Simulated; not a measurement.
# BSiH₅ (singlet): PBE, r2SCAN, B97M-V over a scan of the distance B1–H4 along a hydrogen transfer, cc-pVDZ

Aim: run BSiH₅ (singlet) with these functionals over a scan of the distance B1–H4 along a hydrogen transfer, and hold them against the top wave-function level at the same points.

Program: an electronic-structure code, Gaussian basis. Level of theory: cc-pVDZ, all electrons in the functionals. These are calculated values, not measurements.

The runs, in order: PBE, r2SCAN, B97M-V, at 1.110 Å; 1.194 Å; 1.252 Å; 1.310 Å; 1.369 Å; 1.427 Å; 1.486 Å; 1.544 Å; 1.603 Å.

11 further runs of the same task are left out: 1 for a mislabelled method, 9 that didn't finish, 1 set aside as unsound or not needed.

## 1. What is computed

The geometry derives from fragments relaxed apart (PBE0/def2-TZVP) and kept rigid, so it is no stationary point. A hydrogen atom is moved between rigid fragments.

7 atoms, charge 0, spin multiplicity 1.

Atoms are counted from 1 here; the program's logs count them from 0.

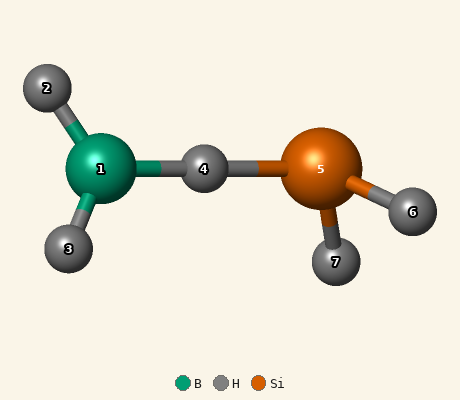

The geometry (boron teal, hydrogen grey, silicon orange); atoms are numbered from 1 in the order of the file.

No dispersion term is added; B97M-V holds VV10 nonlocal correlation.

The geometry shown and the zero of energy belong to the point 1.427 Å. The yardstick, RCCSDT(Q), and other wave-function levels (R restricted, U unrestricted, valence and pair active spaces) come from earlier runs.

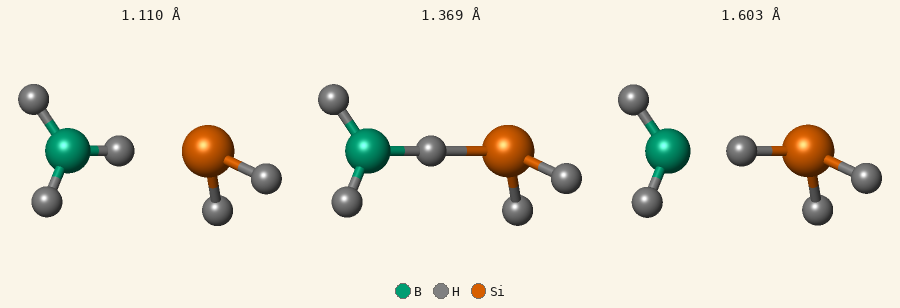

Three points of the scan; sticks are drawn by distance.

## 2. PBE, 1.110 Å

Input file in.yaml:

```yaml
crystal:
  periodic: [false, false, false]
  atoms:
    - {symbol: B, position_ang: [-2.110980, 0.040114, 0.000000]}
    - {symbol: H, position_ang: [-2.707713, 1.073685, 0.000000]}
    - {symbol: H, position_ang: [-2.707714, -0.993457, 0.000000]}
    - {symbol: H, position_ang: [-1.000980, 0.040114, 0.000000]}
    - {symbol: Si, position_ang: [0.932020, 0.040114, 0.000000]}
    - {symbol: H, position_ang: [1.544200, -0.834170, 1.090012]}
    - {symbol: H, position_ang: [1.544200, -0.834170, -1.090012]}
basis:
  gaussian: {orbitals: cc-pVDZ}
magnetization: {spin_polarized: true, initial_magnetization: 0}
hamiltonian: {xc: {name: PBE}}
output: {orbitals: {seedname: orbitals}}
```

Command:

```
dft run in.yaml --threads 1 --pin off --events-out ev --progress --plain --max-ram 2393MiB
```

Standard output, shortened:

```text
Functional definition: PBE
  name "PBE"
  cite "Perdew, Burke & Ernzerhof, Phys. Rev. Lett. 77, 3865 (1996) doi:10.1103/PhysRevLett.77.3865"
  parent pbe
[...]
682 factors; their error is unknown
[...]
mean field -8625.26027272 eV, -316.9724686112 hartree, gradient 1.2e-5 eV, S^2 0.000000; 6 other end points of the search recorded, 0 dependent functions left out
reference -8625.26030824 eV, -316.9724699163 hartree; 12, 12 occupied and 45, 45 virtual orbitals, 682 factors
Total energy: -8625.26030824 eV, -316.9724699163 hartree
```

It took 4.5 s on 1 thread of Arm Neoverse V2, shared host.

From the report: ⟨S²⟩ of the determinant 0.000 (pure singlet: 0.00).

## 3. PBE, 1.194 Å

Input file in.yaml:

```yaml
crystal:
  periodic: [false, false, false]
  atoms:
    - {symbol: B, position_ang: [-2.112895, 0.040114, 0.000000]}
    - {symbol: H, position_ang: [-2.709628, 1.073685, 0.000000]}
    - {symbol: H, position_ang: [-2.709629, -0.993457, 0.000000]}
    - {symbol: H, position_ang: [-0.919430, 0.040114, 0.000000]}
    - {symbol: Si, position_ang: [0.930105, 0.040114, 0.000000]}
    - {symbol: H, position_ang: [1.542285, -0.834170, 1.090012]}
    - {symbol: H, position_ang: [1.542285, -0.834170, -1.090012]}
basis:
  gaussian: {orbitals: cc-pVDZ}
magnetization: {spin_polarized: true, initial_magnetization: 0}
hamiltonian: {xc: {name: PBE}}
output: {orbitals: {seedname: orbitals}}
```

Launched as before.

Standard output, shortened:

```text
Functional definition: PBE
  name "PBE"
  cite "Perdew, Burke & Ernzerhof, Phys. Rev. Lett. 77, 3865 (1996) doi:10.1103/PhysRevLett.77.3865"
  parent pbe
[...]
682 factors; their error is unknown
[...]
mean field -8625.41435790 eV, -316.9781311371 hartree, gradient 1.5e-5 eV, S^2 0.000000; 6 other end points of the search recorded, 0 dependent functions left out
reference -8625.41439330 eV, -316.9781324378 hartree; 12, 12 occupied and 45, 45 virtual orbitals, 682 factors
Total energy: -8625.41439330 eV, -316.9781324378 hartree
```

Wall time 4.6 s (1 thread of Arm Neoverse V2, shared host).

From the report: ⟨S²⟩ of the determinant 0.000 (pure singlet: 0.00).

## 4. PBE, 1.252 Å

Input file in.yaml:

```yaml
crystal:
  periodic: [false, false, false]
  atoms:
    - {symbol: B, position_ang: [-2.114238, 0.040114, 0.000000]}
    - {symbol: H, position_ang: [-2.710971, 1.073685, 0.000000]}
    - {symbol: H, position_ang: [-2.710971, -0.993457, 0.000000]}
    - {symbol: H, position_ang: [-0.862238, 0.040114, 0.000000]}
    - {symbol: Si, position_ang: [0.928762, 0.040114, 0.000000]}
    - {symbol: H, position_ang: [1.540942, -0.834170, 1.090012]}
    - {symbol: H, position_ang: [1.540942, -0.834170, -1.090012]}
basis:
  gaussian: {orbitals: cc-pVDZ}
magnetization: {spin_polarized: true, initial_magnetization: 0}
hamiltonian: {xc: {name: PBE}}
output: {orbitals: {seedname: orbitals}}
```

Launched as before.

Standard output, shortened:

```text
Functional definition: PBE
  name "PBE"
  cite "Perdew, Burke & Ernzerhof, Phys. Rev. Lett. 77, 3865 (1996) doi:10.1103/PhysRevLett.77.3865"
  parent pbe
[...]
682 factors; their error is unknown
[...]
mean field -8625.41918675 eV, -316.9783085940 hartree, gradient 1.8e-5 eV, S^2 0.000000; 9 other end points of the search recorded, 0 dependent functions left out
reference -8625.41922207 eV, -316.9783098920 hartree; 12, 12 occupied and 45, 45 virtual orbitals, 682 factors
Total energy: -8625.41922207 eV, -316.9783098920 hartree
```

Wall time 7 s (1 thread of Arm Neoverse V2, shared host).

From the report: ⟨S²⟩ of the determinant 0.000 (pure singlet: 0.00).

## 5. PBE, 1.310 Å

Input file in.yaml:

```yaml
crystal:
  periodic: [false, false, false]
  atoms:
    - {symbol: B, position_ang: [-2.115568, 0.040114, 0.000000]}
    - {symbol: H, position_ang: [-2.712302, 1.073685, 0.000000]}
    - {symbol: H, position_ang: [-2.712302, -0.993457, 0.000000]}
    - {symbol: H, position_ang: [-0.805568, 0.040114, 0.000000]}
    - {symbol: Si, position_ang: [0.927432, 0.040114, 0.000000]}
    - {symbol: H, position_ang: [1.539612, -0.834170, 1.090012]}
    - {symbol: H, position_ang: [1.539612, -0.834170, -1.090012]}
basis:
  gaussian: {orbitals: cc-pVDZ}
magnetization: {spin_polarized: true, initial_magnetization: 0}
hamiltonian: {xc: {name: PBE}}
output: {orbitals: {seedname: orbitals}}
```

The command is unchanged.

Standard output, shortened:

```text
Functional definition: PBE
  name "PBE"
  cite "Perdew, Burke & Ernzerhof, Phys. Rev. Lett. 77, 3865 (1996) doi:10.1103/PhysRevLett.77.3865"
  parent pbe
[...]
682 factors; their error is unknown
[...]
mean field -8625.36398098 eV, -316.9762798194 hartree, gradient 2.0e-5 eV, S^2 0.000000; 9 other end points of the search recorded, 0 dependent functions left out
reference -8625.36401624 eV, -316.9762811151 hartree; 12, 12 occupied and 45, 45 virtual orbitals, 682 factors
Total energy: -8625.36401624 eV, -316.9762811151 hartree
```

It took 7 s on 1 thread of Arm Neoverse V2, shared host.

From the report: ⟨S²⟩ of the determinant 0.000 (pure singlet: 0.00).

## 6. PBE, 1.369 Å

Input file in.yaml:

```yaml
crystal:
  periodic: [false, false, false]
  atoms:
    - {symbol: B, position_ang: [-2.116922, 0.040114, 0.000000]}
    - {symbol: H, position_ang: [-2.713655, 1.073685, 0.000000]}
    - {symbol: H, position_ang: [-2.713656, -0.993457, 0.000000]}
    - {symbol: H, position_ang: [-0.747922, 0.040114, 0.000000]}
    - {symbol: Si, position_ang: [0.926078, 0.040114, 0.000000]}
    - {symbol: H, position_ang: [1.538258, -0.834170, 1.090012]}
    - {symbol: H, position_ang: [1.538258, -0.834170, -1.090012]}
basis:
  gaussian: {orbitals: cc-pVDZ}
magnetization: {spin_polarized: true, initial_magnetization: 0}
hamiltonian: {xc: {name: PBE}}
output: {orbitals: {seedname: orbitals}}
```

The command is unchanged.

Standard output, shortened:

```text
Functional definition: PBE
  name "PBE"
  cite "Perdew, Burke & Ernzerhof, Phys. Rev. Lett. 77, 3865 (1996) doi:10.1103/PhysRevLett.77.3865"
  parent pbe
[...]
682 factors; their error is unknown
[...]
mean field -8625.26085687 eV, -316.9724900782 hartree, gradient 1.2e-6 eV, S^2 0.000000; 9 other end points of the search recorded, 0 dependent functions left out
reference -8625.26089208 eV, -316.9724913720 hartree; 12, 12 occupied and 45, 45 virtual orbitals, 682 factors
Total energy: -8625.26089208 eV, -316.9724913720 hartree
```

It took 7 s on 1 thread of Arm Neoverse V2, shared host.

From the report: ⟨S²⟩ of the determinant 0.000 (pure singlet: 0.00).

## 7. PBE, 1.427 Å

Input file in.yaml:

```yaml
crystal:
  periodic: [false, false, false]
  atoms:
    - {symbol: B, position_ang: [-2.118253, 0.040114, 0.000000]}
    - {symbol: H, position_ang: [-2.714986, 1.073685, 0.000000]}
    - {symbol: H, position_ang: [-2.714986, -0.993457, 0.000000]}
    - {symbol: H, position_ang: [-0.691253, 0.040114, 0.000000]}
    - {symbol: Si, position_ang: [0.924747, 0.040114, 0.000000]}
    - {symbol: H, position_ang: [1.536928, -0.834170, 1.090012]}
    - {symbol: H, position_ang: [1.536928, -0.834170, -1.090012]}
basis:
  gaussian: {orbitals: cc-pVDZ}
magnetization: {spin_polarized: true, initial_magnetization: 0}
hamiltonian: {xc: {name: PBE}}
output: {orbitals: {seedname: orbitals}}
```

Launched as before.

Standard output, shortened:

```text
Functional definition: PBE
  name "PBE"
  cite "Perdew, Burke & Ernzerhof, Phys. Rev. Lett. 77, 3865 (1996) doi:10.1103/PhysRevLett.77.3865"
  parent pbe
[...]
682 factors; their error is unknown
[...]
mean field -8625.12177442 eV, -316.9673788923 hartree, gradient 2.3e-6 eV, S^2 0.000000; 10 other end points of the search recorded, 0 dependent functions left out
reference -8625.12180958 eV, -316.9673801845 hartree; 12, 12 occupied and 45, 45 virtual orbitals, 682 factors
Total energy: -8625.12180958 eV, -316.9673801845 hartree
```

It took 9 s on 1 thread of Arm Neoverse V2, shared host.

From the report: ⟨S²⟩ of the determinant 0.000 (pure singlet: 0.00).

## 8. PBE, 1.486 Å

Input file in.yaml:

```yaml
crystal:
  periodic: [false, false, false]
  atoms:
    - {symbol: B, position_ang: [-2.119606, 0.040114, 0.000000]}
    - {symbol: H, position_ang: [-2.716339, 1.073685, 0.000000]}
    - {symbol: H, position_ang: [-2.716340, -0.993457, 0.000000]}
    - {symbol: H, position_ang: [-0.633606, 0.040114, 0.000000]}
    - {symbol: Si, position_ang: [0.923394, 0.040114, 0.000000]}
    - {symbol: H, position_ang: [1.535574, -0.834170, 1.090012]}
    - {symbol: H, position_ang: [1.535574, -0.834170, -1.090012]}
basis:
  gaussian: {orbitals: cc-pVDZ}
magnetization: {spin_polarized: true, initial_magnetization: 0}
hamiltonian: {xc: {name: PBE}}
output: {orbitals: {seedname: orbitals}}
```

Launched as before.

Standard output, shortened:

```text
Functional definition: PBE
  name "PBE"
  cite "Perdew, Burke & Ernzerhof, Phys. Rev. Lett. 77, 3865 (1996) doi:10.1103/PhysRevLett.77.3865"
  parent pbe
[...]
682 factors; their error is unknown
[...]
mean field -8624.94524061 eV, -316.9608913944 hartree, gradient 3.9e-6 eV, S^2 0.000000; 10 other end points of the search recorded, 0 dependent functions left out
reference -8624.94527572 eV, -316.9608926849 hartree; 12, 12 occupied and 45, 45 virtual orbitals, 682 factors
Total energy: -8624.94527572 eV, -316.9608926849 hartree
```

Wall time 8.5 s (1 thread of Arm Neoverse V2, shared host).

From the report: ⟨S²⟩ of the determinant 0.000 (pure singlet: 0.00).

From 1.427 Å: +0.177 eV.

## 9. PBE, 1.544 Å

Input file in.yaml:

```yaml
crystal:
  periodic: [false, false, false]
  atoms:
    - {symbol: B, position_ang: [-2.120937, 0.040114, 0.000000]}
    - {symbol: H, position_ang: [-2.717670, 1.073685, 0.000000]}
    - {symbol: H, position_ang: [-2.717670, -0.993457, 0.000000]}
    - {symbol: H, position_ang: [-0.576937, 0.040114, 0.000000]}
    - {symbol: Si, position_ang: [0.922063, 0.040114, 0.000000]}
    - {symbol: H, position_ang: [1.534244, -0.834170, 1.090012]}
    - {symbol: H, position_ang: [1.534244, -0.834170, -1.090012]}
basis:
  gaussian: {orbitals: cc-pVDZ}
magnetization: {spin_polarized: true, initial_magnetization: 0}
hamiltonian: {xc: {name: PBE}}
output: {orbitals: {seedname: orbitals}}
```

Same command.

Standard output, shortened:

```text
Functional definition: PBE
  name "PBE"
  cite "Perdew, Burke & Ernzerhof, Phys. Rev. Lett. 77, 3865 (1996) doi:10.1103/PhysRevLett.77.3865"
  parent pbe
[...]
682 factors; their error is unknown
[...]
mean field -8624.73582549 eV, -316.9531955307 hartree, gradient 6.1e-6 eV, S^2 0.032391; 15 other end points of the search recorded, 0 dependent functions left out
reference -8624.73586065 eV, -316.9531968228 hartree; 12, 12 occupied and 45, 45 virtual orbitals, 682 factors
Total energy: -8624.73586065 eV, -316.9531968228 hartree
```

Run time: 10 s. Hardware: 1 thread of Arm Neoverse V2, shared host.

From the report: ⟨S²⟩ of the determinant 0.032 (pure singlet: 0.00).

From 1.427 Å: +0.386 eV.

## 10. PBE, 1.603 Å

Input file in.yaml:

```yaml
crystal:
  periodic: [false, false, false]
  atoms:
    - {symbol: B, position_ang: [-2.122290, 0.040114, 0.000000]}
    - {symbol: H, position_ang: [-2.719023, 1.073685, 0.000000]}
    - {symbol: H, position_ang: [-2.719024, -0.993457, 0.000000]}
    - {symbol: H, position_ang: [-0.519290, 0.040114, 0.000000]}
    - {symbol: Si, position_ang: [0.920710, 0.040114, 0.000000]}
    - {symbol: H, position_ang: [1.532890, -0.834170, 1.090012]}
    - {symbol: H, position_ang: [1.532890, -0.834170, -1.090012]}
basis:
  gaussian: {orbitals: cc-pVDZ}
magnetization: {spin_polarized: true, initial_magnetization: 0}
hamiltonian: {xc: {name: PBE}}
output: {orbitals: {seedname: orbitals}}
```

Same command.

Standard output, shortened:

```text
Functional definition: PBE
  name "PBE"
  cite "Perdew, Burke & Ernzerhof, Phys. Rev. Lett. 77, 3865 (1996) doi:10.1103/PhysRevLett.77.3865"
  parent pbe
[...]
682 factors; their error is unknown
[...]
mean field -8624.47973245 eV, -316.9437842853 hartree, gradient 9.2e-6 eV, S^2 0.068053; 15 other end points of the search recorded, 0 dependent functions left out
reference -8624.47976759 eV, -316.9437855767 hartree; 12, 12 occupied and 45, 45 virtual orbitals, 682 factors
Total energy: -8624.47976759 eV, -316.9437855767 hartree
```

It took 12 s on 1 thread of Arm Neoverse V2, shared host.

From the report: ⟨S²⟩ of the determinant 0.068 (pure singlet: 0.00).

From 1.427 Å: +0.642 eV.

## 11. r2SCAN, 1.110 Å

Input file in.yaml:

```yaml
crystal:
  periodic: [false, false, false]
  atoms:
    - {symbol: B, position_ang: [-2.110980, 0.040114, 0.000000]}
    - {symbol: H, position_ang: [-2.707713, 1.073685, 0.000000]}
    - {symbol: H, position_ang: [-2.707714, -0.993457, 0.000000]}
    - {symbol: H, position_ang: [-1.000980, 0.040114, 0.000000]}
    - {symbol: Si, position_ang: [0.932020, 0.040114, 0.000000]}
    - {symbol: H, position_ang: [1.544200, -0.834170, 1.090012]}
    - {symbol: H, position_ang: [1.544200, -0.834170, -1.090012]}
basis:
  gaussian: {orbitals: cc-pVDZ}
magnetization: {spin_polarized: true, initial_magnetization: 0}
hamiltonian: {xc: {name: r2SCAN}}
output: {forces: true}
```

The command is unchanged.

Standard output, shortened:

```text
Functional definition: r2SCAN
  name "r2SCAN"
  cite "Furness, Kaplan, Ning, Perdew & Sun, J. Phys. Chem. Lett. 11, 8208 (2020) doi:10.1021/acs.jpclett.0c02405"
  cite "Furness, Kaplan, Ning, Perdew & Sun, J. Phys. Chem. Lett. 11, 9248 (2020) doi:10.1021/acs.jpclett.0c03077"
  parent r2scan
[...]
682 factors; their error is unknown
[...]
Atom 3 at    -1.000980     0.040114     0.000000 Å, force     3.003823    -0.058240    -0.000000 eV/Å
Atom 4 at     0.932020     0.040114     0.000000 Å, force     1.547698     1.483633     0.000000 eV/Å
Atom 5 at     1.544200    -0.834170     1.090012 Å, force    -0.368913    -0.483151     0.223573 eV/Å
Atom 6 at     1.544200    -0.834170    -1.090012 Å, force    -0.368913    -0.483151    -0.223573 eV/Å
Dipole moment:    -0.367131    -0.088736    -0.000000 e Å
```

It took 10 s on 1 thread of Arm Neoverse V2, shared host.

From the report: ⟨S²⟩ of the determinant 0.000 (pure singlet: 0.00).

(Part 1 of 3 ends here.)
